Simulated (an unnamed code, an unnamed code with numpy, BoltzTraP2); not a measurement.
# Carriers in Ba2NF, part 4 of 4

How do electrons and holes move in Ba2NF? Find the band edges, their curvature and the transport coefficients against doping.

unnamed code; DFT LDA, scalar-relativistic, plane waves, PAW.

So far, gap on the ground-state mesh (eV): step 2 (a first look on a coarse mesh) 0.920; step 3 (relaxation) 0.775; step 5 (tight relaxation) 0.774.

## 9. BoltzTraP2

A public code on the same bands checks the own sums.

This step: DFT LDA, scalar-relativistic, plane waves, PAW; rigid bands, constant relaxation time (BoltzTraP2 26.3.1).

Started as:

```bash
$ btp2 -vv -n 2 interpolate -m 5 -e -0.1 -E 0.1 boltztrap.boltztrap
$ btp2 -vv -n 2 integrate interpolation.bt2 200:900:200
```

Numbers of over 12 decimals in the logs are rounded to 6 here.

What it wrote:

```text
[... loader messages cut ...]
INFO    │ successfully loaded a VASP calculation
INFO    │ Fermi energy: 0.358598
INFO    │ Number of independent second-order linear response tensors: 2
INFO    │ Nvalence (before BANDANA) = 32.0
INFO    │ BANDANA output
INFO    │ 13 0.292409 0.333441 True
INFO    │ 14 0.318156 0.337834 True
INFO    │ 15 0.322465 0.345416 True
INFO    │ 16 0.371779 0.451819 True
INFO    │ 17 0.422902 0.485473 True
INFO    │ Nvalence (after BANDANA chops off low and high lying bands) = 6.0
INFO    │ there are 580 irreducible k points in the input
INFO    │ 2900 irreducible k points have been requested
INFO    │ 12 unique rotations
INFO    │ 34800 total k points in the sphere
INFO    │ 3052 irreducible k points have been generated
INFO    │ the interpolation took 0.99 s
INFO    │ about to save the results to <dir>
INFO    │ saving the results took 0.0851 s
INFO    │ successfully loaded a BT2 calculation
INFO    │ Fermi energy: 0.358598
INFO    │ sucessfully loaded interpolation.bt2
INFO    │ rebuilding the bands took 0.626 s
INFO    │ computing the DOS took 0.322 s
INFO    │ smoothing the DOS took 0.000689 s
INFO    │ Temperatures: [200. 400. 600. 800.]
INFO    │ Fermi level from DFT: 0.358598
INFO    │ Refined Fermi level: 0.358533
INFO    │ Intrinsic chemical potential for each T: [0.3585327 0.3585327 0.3585327 0.3585327]
INFO    │ Chemical potentials: [0.31566651 0.31598286 0.31629922 0.31661557 0.31693193 0.31724828
INFO    │  ...
INFO    │ computing the FD moments took 0.146 s
INFO    │ trace output file: interpolation.trace
INFO    │ conductivity/seebeck output file: interpolation.condtens
INFO    │ Hall coefficient output file: interpolation.halltens
INFO    │ JSON output file: interpolation.btj
```

It took 5.3 s on 2 threads of Arm Neoverse V2, shared host; peak memory 0.76 GiB; 6 s of CPU time.

Resolved: 1.6 or more steps of the interpolation mesh to the thermal or Fermi wavevector, and some 400 points in the thermal shell; interpolated between the rows of .condtens and .halltens to the stated doping; y agrees with x. Transport, by row, the first 40 of 48 rows:

```csv
T (K),"doping (cm^-3, + holes)",mu - E_VBM (eV),S x (uV/K),S z (uV/K),sigma/tau x (1/(Ω m s)),sigma/tau z (1/(Ω m s)),kappa_e/tau x (W/(m K s)),kappa_e/tau z (W/(m K s)),"R_H xyz, B along z (cm³/C)",resolved by the mesh
200,-1.00e21,1.003,-30.4,-23.9,4.93e19,5.00e19,2.41e14,2.40e14,-0.00574,yes
200,-3.00e20,0.8469,-55.9,-54.3,1.53e19,1.54e19,7.06e13,7.26e13,-0.0188,yes
200,-1.00e20,0.7772,-103.3,-102.5,5.28e18,5.39e18,2.27e13,2.29e13,-0.0571,no
200,-3.00e19,0.7356,-184,-184.1,1.62e18,1.64e18,6.24e12,6.38e12,-0.189,no
200,-1.00e19,0.71,-271.8,-271.6,5.35e17,5.44e17,2.01e12,2.04e12,-0.573,no
200,-1.00e18,0.6672,-466.5,-466.8,5.32e16,5.40e16,1.98e11,2.00e11,-5.77,no
200,1.00e18,0.1073,755.1,724.1,1.05e16,4.49e15,3.50e10,1.34e10,2.22,yes
200,1.00e19,0.0675,556.9,525.9,1.05e17,4.48e16,3.51e11,1.34e11,0.222,yes
200,3.00e19,0.0484,462.6,431.8,3.14e17,1.34e17,1.05e12,4.00e11,0.0742,yes
200,1.00e20,0.0269,360.1,330,1.04e18,4.39e17,3.49e12,1.32e12,0.0224,yes
200,3.00e20,0.0059,268.8,240.3,3.10e18,1.26e18,1.04e13,3.86e12,0.00757,yes
200,1.00e21,-0.0215,174.2,150.5,1.00e19,3.72e18,3.34e13,1.17e13,0.00236,yes
400,-1.00e21,0.9997,-50.9,-49.5,4.96e19,4.97e19,4.60e14,4.62e14,-0.00569,yes
400,-3.00e20,0.8398,-102.7,-102.6,1.52e19,1.54e19,1.32e14,1.33e14,-0.0189,yes
400,-1.00e20,0.7616,-173,-172.8,5.19e18,5.27e18,4.15e13,4.20e13,-0.0569,yes
400,-3.00e19,0.7047,-266.8,-266.6,1.58e18,1.60e18,1.20e13,1.21e13,-0.19,yes
400,-1.00e19,0.6623,-358.5,-358.4,5.26e17,5.34e17,3.93e12,3.98e12,-0.57,yes
400,-1.00e18,0.5809,-555.6,-555.5,5.27e16,5.34e16,3.90e11,3.95e11,-5.7,yes
400,1.00e18,0.2537,822.4,794,8.82e15,3.02e15,4.91e10,1.88e10,2.09,yes
400,1.00e19,0.1742,625.1,598.4,8.82e16,3.01e16,4.23e11,1.19e11,0.21,yes
400,3.00e19,0.1362,530.5,503.8,2.64e17,9.01e16,1.27e12,3.54e11,0.0701,yes
400,1.00e20,0.0943,426.8,400.3,8.78e17,2.98e17,4.23e12,1.18e12,0.021,yes
400,3.00e20,0.055,332.5,306.3,2.62e18,8.77e17,1.27e13,3.49e12,0.00696,yes
400,1.00e21,0.0086,229.7,204.2,8.48e18,2.74e18,4.21e13,1.12e13,0.00203,yes
600,-1.00e21,0.9945,-73.7,-72.8,4.94e19,4.94e19,6.57e14,6.61e14,-0.00569,yes
600,-3.00e20,0.8271,-141.3,-140.6,1.51e19,1.53e19,1.87e14,1.87e14,-0.019,yes
600,-1.00e20,0.7364,-221.1,-220.6,5.12e18,5.19e18,5.98e13,6.01e13,-0.0569,yes
600,-3.00e19,0.6616,-318.9,-318.5,1.55e18,1.57e18,1.76e13,1.77e13,-0.19,yes
600,-1.00e19,0.6013,-411.1,-411.1,5.18e17,5.26e17,6.11e12,5.94e12,-0.567,yes
600,-1.00e18,0.4905,-552.8,-580.5,6.45e16,6.42e16,3.10e12,1.42e12,-4.45,yes
600,1.00e18,0.4007,-21.9,-430.5,2.04e16,1.41e16,7.74e12,3.38e12,-7.54,yes
600,1.00e19,0.2917,630.2,543.7,7.77e16,2.44e16,2.54e12,2.01e12,0.0958,yes
600,3.00e19,0.2349,560.1,526.3,2.29e17,6.92e16,2.29e12,1.05e12,0.0532,yes
600,1.00e20,0.1722,459.3,432,7.59e17,2.28e17,5.58e12,1.50e12,0.0166,yes
600,3.00e20,0.1141,364.9,338.3,2.26e18,6.74e17,1.62e13,3.98e12,0.00548,yes
600,1.00e21,0.0472,261.3,234.8,7.37e18,2.14e18,5.46e13,1.31e13,0.00155,yes
800,-1.00e21,0.9868,-94.8,-94,4.90e19,4.91e19,8.39e14,8.42e14,-0.00569,yes
800,-3.00e20,0.809,-172,-171.1,1.50e19,1.52e19,2.39e14,2.39e14,-0.019,yes
800,-1.00e20,0.7038,-256.3,-255.7,5.08e18,5.14e18,7.88e13,7.80e13,-0.0568,yes
800,-3.00e19,0.6113,-351.7,-353.3,1.56e18,1.58e18,2.86e13,2.48e13,-0.185,yes
```

Where its mesh resolves the carriers it lies within 3 µV/K of the own sums, in the mean over directions.

## 10. Transport again, with the gap or the interpolation changed

Another number of star functions tests whether the interpolation has settled.

This step: DFT LDA, scalar-relativistic, plane waves, PAW (unnamed code with numpy post-processing).

Mean of the diagonal. The Seebeck coefficient by n-type doping:

```csv
n-type doping (cm^-3),300 K (μV/K),600 K (μV/K),900 K (μV/K)
1.0e17,-715,-526,-373
1.0e18,-517,-562,-377
3.0e18,-423,-508,-384
1.0e19,-321,-411,-390
3.0e19,-231,-319,-356
1.0e20,-142,-221,-270
3.0e20,-79.8,-141,-185
1.0e21,-38.2,-73.5,-104
```

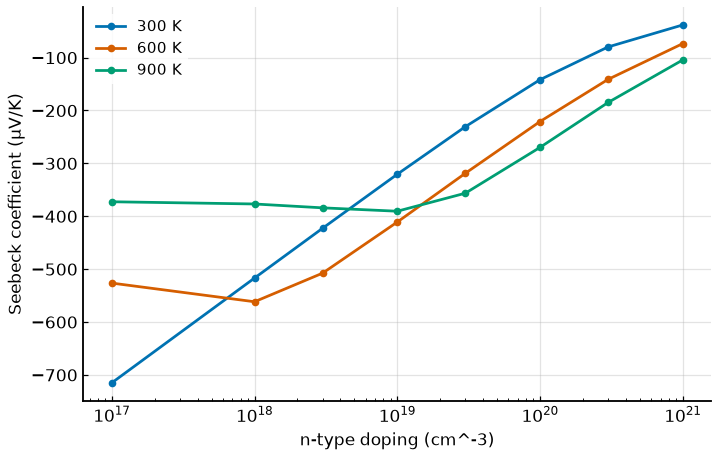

Seebeck coefficient, plotted against n-type doping.

Mean of the diagonal. Table of Seebeck coefficient by p-type doping:

| p-type doping (cm^-3) | 300 K (μV/K) | 600 K (μV/K) | 900 K (μV/K) |
| --- | --- | --- | --- |
| 1.0e17 | 988 | -489 | -372 |
| 1.0e18 | 790 | -160 | -366 |
| 3.0e18 | 695 | 385 | -352 |
| 1.0e19 | 592 | 602 | -277 |
| 3.0e19 | 497 | 549 | 11.8 |
| 1.0e20 | 394 | 450 | 362 |
| 3.0e20 | 300 | 356 | 376 |
| 1.0e21 | 200 | 253 | 288 |

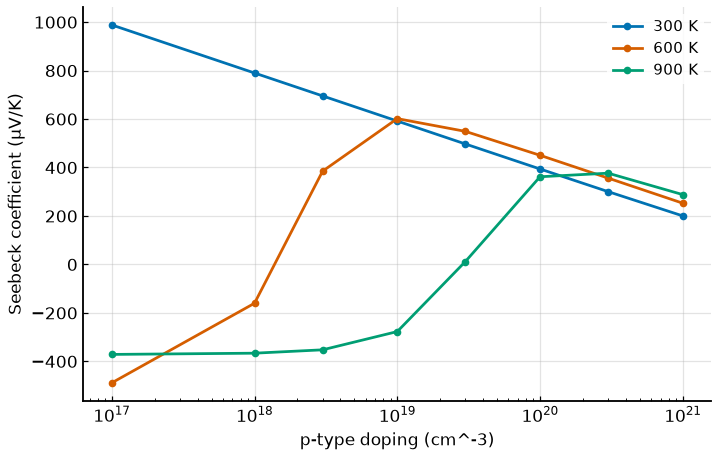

Seebeck coefficient against p-type doping.

The hot, lightly doped rows show conduction by both carriers. Its onset is set by the gap, which a semilocal level does not get right.

Settings: bands on 18×18×18 points, 1314 star functions (2 a point), sums on 90×90×90; no shift of the gap.

For p-type 1e18 cm⁻³ at 900 K the Seebeck coefficient goes from -366 to -366 µV/K.

## 11. Outcome

```json
{
 "gap": "0.717 eV, direct",
 "valence-band maximum": "F",
 "conduction-band minimum": "F",
 "electron masses (mₑ)": "0.407, 0.409, 1.22",
 "electron valleys": "3",
 "hole masses (mₑ)": "1.18, 3.89, 18.8",
 "hole valleys": "3",
 "Seebeck coefficient at 300 K, n-type 1e19 cm⁻³ (x, y, z)": "-320, -320, -322 µV/K",
 "Seebeck coefficient at 300 K, p-type 1e19 cm⁻³ (x, y, z)": "601, 601, 573 µV/K"
}
```

In words: Ba2NF has a direct gap of 0.72 eV at this level, from F to F, with conductivity masses of 0.52 mₑ (from the curvature) for electrons and 2.6 mₑ for holes. The conduction valley is anisotropic: its heaviest mass is 3.0 times its lightest. At 1e20 cm⁻³ and 300 K the power factor over τ is about equal for electrons and holes. At low doping and high temperature, carriers excited across this gap cut the Seebeck coefficient and raise the Lorenz number. BoltzTraP2 and the finer own interpolation differ by 0 µV/K in the median over 12 shared points, 2 at most. Between 1e17 and 1e18 cm⁻³ the Seebeck coefficient of holes falls by 198 µV/K, the (k/e) ln 10 = 198 µV/K a decade of a non-degenerate gas. At 300 K and 1e18 cm⁻³ the holes give a Lorenz number of 1.31e-8 V²/K², against 1.86e-8 for one parabolic band: bands that are flat along one direction or narrow against kT pull it down (1.49e-8 in two dimensions). Semilocal functionals usually give gaps that are too small, and light masses that are too light along with them. Spin–orbit coupling is left out, which can shift and split bands of the heavier elements. A zone-centre mode is imaginary: this structure is unstable and would distort. Heavy hole masses rest on level differences of a few meV, which the changing plane-wave count disturbs at this cutoff; they can be off by a quarter.

[Launcher and loader lines and one remark on files are left out of these logs.]

[Logs are printed without paths, hosts, clocks, repeated set-up lines and the standing remarks that a program may print on its own settings, such as how far it seeks lower states.]

[Hosts, paths, dates, database ids (printed as entryN), source tags and the programs' standing remarks are cut or masked in the printed files.]
